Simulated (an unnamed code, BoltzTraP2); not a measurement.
# CuI: deformation potentials from strained cells

Aim: how do the band edges of CuI move and split under small strains? The cell was relaxed beforehand at this level; its volume lies 11.8 % under that of the starting entry.

Method: DFT LDA, scalar-relativistic, plane waves, PAW, in the unnamed code.

### 1. Set-up

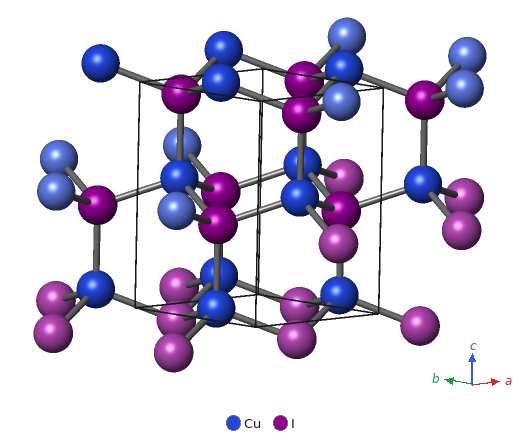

Start, viewed from a free direction; copper blue, iodine purple. 2×2×1 cells are drawn. Some periodic images of atoms are drawn too.

### 2. Tight relaxation

The runs that follow take small differences, which need a base closer to rest than an ordinary relaxation gives.

Contents of input.yaml:

```yaml
crystal:
  lattice:
    - [4.1298541097, 0.0, 0.0]
    - [-2.0649270549, 3.5765585729, 0.0]
    - [0.0, 0.0, 6.8140727224]
  atoms:
    - { symbol: Cu, position: [0.3333333333, 0.6666666667, 0.0064889789] }
    - { symbol: Cu, position: [0.6666666667, 0.3333333333, 0.5064889789] }
    - { symbol: I, position: [0.3333333333, 0.6666666667, 0.3785110211] }
    - { symbol: I, position: [0.6666666667, 0.3333333333, 0.8785110211] }
kpoints:
  mp_grid: { grid: [9, 9, 4] }
hamiltonian:
  xc: lda
scf:
  occupations: { method: fixed }
output:
  forces: true
  stress: true
  eigenvalues: true
relax:
  adjacent_minimum: "off"
  f_tol: 0.001
  max_steps: 60
  cell: { stress_tol: 0.01 }
```

Command:

```
$ dft run input.yaml --threads 2 --pin off --max-ram 5120MiB --backend cpu --events-out ev --progress --plain --runs-dir out
```

Numbers of over 12 decimals in the logs are rounded to 6 here.

The program printed:

```text
Engine: dft, x86_64-unknown-linux-gnu
Pseudopotentials: kind: paw
Pseudopotential: Cu, paw, valence charge 19, recommended cutoff 420 eV (normal), Cu.paw
Pseudopotential: I, paw, valence charge 17, recommended cutoff 420 eV (normal), I.paw
Functional definition: SPW92
  exchange = slater_x
  correlation = pw_c
Crystal: 4 atoms, lattice volume = 100.648 Å³
Basis set: ecut = 420 eV, 1967 PW (Γ)
[...]
cell:  # Å, volume = 100.6554 Å³
    - [4.130612, 2.8872795642945877e-11, 0]
    - [-2.065306, 3.577215, 0]
    - [0, 0, 6.812048]
  atoms:
    - { symbol: Cu, position: [0.333333, 0.666667, 0.00643929] }
    - { symbol: Cu, position: [0.666667, 0.333333, 0.506439] }
    - { symbol: I, position: [0.333333, 0.666667, 0.378561] }
    - { symbol: I, position: [0.666667, 0.333333, 0.878561] }
[key lines of the parts left out:]
SCF converged after 7 iterations
Free energy (F): -27823.591803 eV
Fermi energy:    9.341002 eV
P = ⅓ Tr σ = 0.0007 GPa (0.007 kbar)
```

The job ended after 20 s (2 threads of Intel Xeon Platinum 8488C (Sapphire Rapids), shared host; peak memory 0.49 GiB; 38 s of CPU time).

Little changed from the start: no atom moved by 0.005 Å and no cell edge by 0.1 %.

This step gave:

- free energy: -27823.5918 eV
- pressure: 6.97e-4 GPa
- energy per atom: -6955.8980 eV
- volume per atom: 25.16 Å³
- VBM k: 0, 0, 0
- CBM k: 0, 0, 0
- gap on the ground-state mesh: 1.268 eV
- direct gap on the ground-state mesh: 1.268 eV

### 3. Curvature at the band edges

The curvature is taken from levels at small steps around each extremum, in 13 directions and at two step lengths.

Contents of input.yaml:

```yaml
crystal:
  lattice:
    - [4.1306118831, 0.0, 0.0]
    - [-2.0653059416, 3.5772148239, 0.0]
    - [0.0, 0.0, 6.8120479413]
  atoms:
    - { symbol: Cu, position: [0.3333333333, 0.6666666667, 0.0064392873] }
    - { symbol: Cu, position: [0.6666666667, 0.3333333333, 0.5064392873] }
    - { symbol: I, position: [0.3333333333, 0.6666666667, 0.3785607127] }
    - { symbol: I, position: [0.6666666667, 0.3333333333, 0.8785607127] }
kpoints:
  mp_grid: { grid: [9, 9, 4] }
hamiltonian:
  xc: lda
scf:
  occupations: { method: gaussian, width: 0.01 }
  n_extra_bands: 10
output:
  eigenvalues: true
  eigenstates:
    kpoints:
      - [0.0, 0.0, 0.0]
      - [0.005259258, -0.002629629, 0.0]
      - [0.0, 0.004554651, 0.0]
      - [0.0, 0.0, 0.008673369]
      - [0.003718857, 0.001361196, 0.0]
      - [0.003718857, -0.005080054, 0.0]
      - [0.003718857, -0.001859429, 0.006132998]
      - [0.003718857, -0.001859429, -0.006132998]
      [... 151 more points cut here ...]
checkpoint:
  read: start.run
  write: ck
  compress: false
  write_wavefunctions: false
  write_every: 100000
```

The program printed:

```text
[...]
Crystal: 4 atoms, lattice volume = 100.655 Å³
Basis set: ecut = 420 eV, 1967 PW (Γ)
Bands: 46, of which v1, the nominal top of the filled ones, is band 36 counted from 1 (35 counted from 0)
Symmetry: 12 space group operations
[...]
k-points: 36 of 324 (time reversal used)
[...]
--- Band table (eV; the first three rows and the last of 36) ---
  k-point 0: bands = [... 32 lower, 8.4542, 9.2374, 9.3410, 9.3410, 10.6091, 11.3619, 14.0958, 14.0958, ... 6 higher]
  k-point 1: bands = [... 32 lower, 8.5658, 8.5658, 9.1913, 9.1913, 11.4512, 11.4701, 14.0081, 14.2005, ... 6 higher]
  k-point 2: bands = [... 32 lower, 8.8600, 8.8600, 8.8600, 8.8600, 11.7289, 11.7289, 14.5456, 14.5456, ... 6 higher]
  k-point 35: bands = [... 32 lower, 7.3519, 7.3519, 7.9780, 7.9780, 12.5691, 12.5691, 14.2291, 14.2291, ... 6 higher]
[key lines of the parts left out:]
SCF converged after 3 iterations
Free energy (F): -27823.591803 eV
Fermi energy:    9.975074 eV
```

Elapsed: 20 s, on 2 threads; peak memory 0.66 GiB.

This step gave:

| Property | Result |
| --- | --- |
| gap | 1.268 eV |
| least direct gap at the extrema | 1.268 eV |

Principal masses from central differences at 0.008 and 0.03 1/Å; none where several bands meet, where no mass tensor could be fitted or where the gap at the point is too small for a parabola. Band extrema:

| band | point | k1 | k2 | k3 | valleys in the zone | degeneracy | E - E_VBM (eV) | direct gap there (eV) | m1 (m_e) | m2 (m_e) | m3 (m_e) | DOS mass of one valley (m_e) | conductivity mass (m_e) | non-parabolicity (1/eV) |
| --- | --- | --- | --- | --- | --- | --- | --- | --- | --- | --- | --- | --- | --- | --- |
| conduction | Γ | 0 | 0 | 0 | 1 | 1 | 1.268 | 1.268 | 0.128 | 0.147 | 0.147 | 0.14 | 0.14 | - |
| conduction | (0,-0.5,0.36) | 0 | -0.5 | 0.358 | 6 | 1 | 2.204 | 3.426 | 0.286 | 0.305 | 2.72 | 0.619 | 0.42 | - |
| valence | Γ | 0 | 0 | 0 | 1 | 2 | 0 | 1.268 | - | - | - | - | - | - |

The refined gap is 1.268 eV, within a few meV of the value on the ground-state mesh. Spin–orbit coupling is left out, and with these heavy atoms it can move the edges and change the masses.

### 4. Strained cell: uniform, +0.5 %

Uniform scaling of the cell gives the volume potentials and the stiffness against it.

The cell differs from the one that the last finished run ended in (a 4.131 → 4.151 Å, b 4.131 → 4.151 Å, c 6.812 → 6.846 Å).

Contents of input.yaml:

```yaml
crystal:
  lattice:
    - [4.1512649425, 0.0, 0.0]
    - [-2.0756324713, 3.595100898, 0.0]
    - [0.0, 0.0, 6.846108181]
  atoms:
    - { symbol: Cu, position: [0.3333333333, 0.6666666667, 0.0064392873] }
    - { symbol: Cu, position: [0.6666666667, 0.3333333333, 0.5064392873] }
    - { symbol: I, position: [0.3333333333, 0.6666666667, 0.3785607127] }
    - { symbol: I, position: [0.6666666667, 0.3333333333, 0.8785607127] }
kpoints:
  mp_grid: { grid: [6, 6, 4] }
hamiltonian:
  xc: lda
scf:
  occupations: { method: gaussian, width: 0.01 }
  n_extra_bands: 8
output:
  forces: true
  stress: true
  eigenvalues: true
  eigenstates: { kpoints: [[0.0, 0.0, 0.0], [0.0, 0.0, 0.0]] }
  write_potential: true
  volumetric_format: npy
relax:
  adjacent_minimum: "off"
  f_tol: 0.002
  max_steps: 30
```

The program printed:

```text
[...]
--- Relaxed structure (2 steps of the walk, 2 accepted, 0 SCFs on fresh bases) ---
  F+E_penalty+E_count = -27823.58432567 eV   max|allowed force component| = 1.217e-3 eV/Å
  atoms:
    - { symbol: Cu, position: [0.333333, 0.666667, 0.0064392873] }
    - { symbol: Cu, position: [0.666667, 0.333333, 0.5064392873] }
    - { symbol: I, position: [0.333333, 0.666667, 0.3785607127] }
    - { symbol: I, position: [0.666667, 0.333333, 0.8785607127] }
[key lines of the parts left out:]
SCF converged after 4 iterations
Free energy (F): -27823.584326 eV
Fermi energy:    9.711243 eV
P = ⅓ Tr σ = -0.7963 GPa (-7.963 kbar)
```

Wall time 6.5 s (2 threads); peak memory 0.44 GiB.

No atom moved by 0.005 Å in the relaxation.

From the run's Fermi level; bands 1 to 36 are filled. Levels at the listed points:

| k1 | k2 | k3 | band 34 (eV) | band 35 (eV) | band 36 (eV) | band 37 (eV) | band 38 (eV) | band 39 (eV) |
| --- | --- | --- | --- | --- | --- | --- | --- | --- |
| 0 | 0 | 0 | -0.7108 | -0.6104 | -0.6104 | 0.6104 | 1.399 | 4.162 |
| 0 | 0 | 0 | -0.7108 | -0.6104 | -0.6104 | 0.6104 | 1.399 | 4.162 |

The pressure is -0.80 GPa.

### 5. Strained cell: uniform, -0.5 %

The opposite sign, so that central differences cancel the even orders.

The cell differs from the one that the last finished run ended in (a 4.151 → 4.110 Å, b 4.151 → 4.110 Å, c 6.846 → 6.778 Å).

Edit input.yaml of step 4 so:

```diff
@@ -2,5 +2,5 @@
   lattice:
-    - [4.1512649425, 0.0, 0.0]
-    - [-2.0756324713, 3.595100898, 0.0]
-    - [0.0, 0.0, 6.846108181]
+    - [4.1099588237, 0.0, 0.0]
+    - [-2.0549794119, 3.5593287498, 0.0]
+    - [0.0, 0.0, 6.7779877016]
   atoms:
```

The program printed:

```text
[...]
Crystal: 4 atoms, lattice volume = 99.153 Å³
Basis set: ecut = 420 eV, 1943 PW (Γ)
Bands: 44, of which v1, the nominal top of the filled ones, is band 36 counted from 1 (35 counted from 0)
Symmetry: 12 space group operations
[...]
k-points: 21 of 144 (time reversal used)
[...]
--- Relaxed structure (3 steps of the walk, 3 accepted, 0 SCFs on fresh bases) ---
  F+E_penalty+E_count = -27823.58385531 eV   max|allowed force component| = 4.738e-6 eV/Å
  atoms:
    - { symbol: Cu, position: [0.333333, 0.666667, 0.00650974] }
    - { symbol: Cu, position: [0.666667, 0.333333, 0.506510] }
    - { symbol: I, position: [0.333333, 0.666667, 0.378490] }
    - { symbol: I, position: [0.666667, 0.333333, 0.878490] }
[key lines of the parts left out:]
SCF converged after 3 iterations
Free energy (F): -27823.583855 eV
Fermi energy:    10.246307 eV
P = ⅓ Tr σ = 0.9008 GPa (9.008 kbar)
```

Wall time 8 s (2 threads); peak memory 0.45 GiB; 16 s of CPU time.

No atom moved by 0.005 Å in the relaxation.

From the run's Fermi level; bands 1 to 36 are filled. Levels at the listed points:

| k1 | k2 | k3 | band 34 (eV) | band 35 (eV) | band 36 (eV) | band 37 (eV) | band 38 (eV) | band 39 (eV) |
| --- | --- | --- | --- | --- | --- | --- | --- | --- |
| 0 | 0 | 0 | -0.765 | -0.6578 | -0.6578 | 0.6578 | 1.375 | 4.077 |
| 0 | 0 | 0 | -0.765 | -0.6578 | -0.6578 | 0.6578 | 1.375 | 4.077 |

The pressure is 0.90 GPa.

### 6. Strained cell: along x, +0.5 %

A stretch along x gives the potentials and stresses for that axis.

The cell differs from the one that the last finished run ended in (a 4.110 → 4.151 Å, b 4.110 → 4.136 Å, c 6.778 → 6.812 Å).

Edit input.yaml of step 5 so:

```diff
@@ -2,5 +2,5 @@
   lattice:
-    - [4.1099588237, 0.0, 0.0]
-    - [-2.0549794119, 3.5593287498, 0.0]
-    - [0.0, 0.0, 6.7779877016]
+    - [4.1512649425, 0.0, 0.0]
+    - [-2.0756324713, 3.5772148239, 0.0]
+    - [0.0, 0.0, 6.8120479413]
   atoms:
```

The program printed:

```text
[...]
Crystal: 4 atoms, lattice volume = 101.159 Å³
Basis set: ecut = 420 eV, 1967 PW (Γ)
Bands: 44, of which v1, the nominal top of the filled ones, is band 36 counted from 1 (35 counted from 0)
Symmetry: 4 space group operations
[...]
k-points: 39 of 144 (time reversal used)
[...]
--- Relaxed structure (3 steps of the walk, 3 accepted, 0 SCFs on fresh bases) ---
  F+E_penalty+E_count = -27823.58752869 eV   max|allowed force component| = 3.510e-4 eV/Å
  atoms:
    - { symbol: Cu, position: [0.333138, 0.666275, 0.0061685] }
    - { symbol: Cu, position: [0.666862, 0.333725, 0.506168] }
    - { symbol: I, position: [0.332729, 0.665458, 0.378832] }
    - { symbol: I, position: [0.667271, 0.334542, 0.878832] }
[key lines of the parts left out:]
SCF converged after 6 iterations
Free energy (F): -27823.587529 eV
Fermi energy:    9.889779 eV
P = ⅓ Tr σ = -0.2558 GPa (-2.558 kbar)
```

Wall time 16 s (2 threads); peak memory 0.49 GiB.

Hardly anything moved in the relaxation; the energy changed by under 0.2 meV an atom.

From the run's Fermi level; bands 1 to 36 are filled. Levels at the listed points:

| k1 | k2 | k3 | band 34 (eV) | band 35 (eV) | band 36 (eV) | band 37 (eV) | band 38 (eV) | band 39 (eV) |
| --- | --- | --- | --- | --- | --- | --- | --- | --- |
| 0 | 0 | 0 | -0.7289 | -0.6349 | -0.6254 | 0.6254 | 1.367 | 4.098 |
| 0 | 0 | 0 | -0.7289 | -0.6349 | -0.6254 | 0.6254 | 1.367 | 4.098 |

### 7. Strained cell: along x, -0.5 %

The opposite sign, so that central differences cancel the even orders.

The cell differs from the one that the last finished run ended in (a 4.151 → 4.110 Å, b 4.136 → 4.125 Å, γ 120.1 → 119.9°).

Edit input.yaml of step 6 so:

```diff
@@ -2,4 +2,4 @@
   lattice:
-    - [4.1512649425, 0.0, 0.0]
-    - [-2.0756324713, 3.5772148239, 0.0]
+    - [4.1099588237, 0.0, 0.0]
+    - [-2.0549794119, 3.5772148239, 0.0]
     - [0.0, 0.0, 6.8120479413]
```

The program printed:

```text
[...]
Crystal: 4 atoms, lattice volume = 100.152 Å³
Basis set: ecut = 420 eV, 1967 PW (Γ)
Bands: 44, of which v1, the nominal top of the filled ones, is band 36 counted from 1 (35 counted from 0)
Symmetry: 4 space group operations
[...]
k-points: 39 of 144 (time reversal used)
[...]
--- Relaxed structure (3 steps of the walk, 3 accepted, 0 SCFs on fresh bases) ---
  F+E_penalty+E_count = -27823.58736462 eV   max|allowed force component| = 1.293e-4 eV/Å
  atoms:
    - { symbol: Cu, position: [0.333520, 0.667040, 0.00676477] }
    - { symbol: Cu, position: [0.666480, 0.332960, 0.506765] }
    - { symbol: I, position: [0.333953, 0.667906, 0.378235] }
    - { symbol: I, position: [0.666047, 0.332094, 0.878235] }
[key lines of the parts left out:]
SCF converged after 6 iterations
Free energy (F): -27823.587365 eV
Fermi energy:    10.067239 eV
P = ⅓ Tr σ = 0.2982 GPa (2.982 kbar)
```

Wall time 15 s (2 threads); peak memory 0.5 GiB; 30 s of CPU time.

Hardly anything moved in the relaxation; the energy changed by under 0.2 meV an atom.

From the run's Fermi level; bands 1 to 36 are filled. Levels at the listed points:

| k1 | k2 | k3 | band 34 (eV) | band 35 (eV) | band 36 (eV) | band 37 (eV) | band 38 (eV) | band 39 (eV) |
| --- | --- | --- | --- | --- | --- | --- | --- | --- |
| 0 | 0 | 0 | -0.751 | -0.647 | -0.6371 | 0.6371 | 1.401 | 4.093 |
| 0 | 0 | 0 | -0.751 | -0.647 | -0.6371 | 0.6371 | 1.401 | 4.093 |

(Part 1 of 2 ends here.)

[Launcher and loader lines and one remark on files are left out of these logs.]

[Logs are printed without paths, hosts, clocks, repeated set-up lines and the standing remarks that a program may print on its own settings, such as how far it seeks lower states.]

[Hosts, paths, dates, database ids (printed as entryN), source tags and the programs' standing remarks are cut or masked in the printed files.]
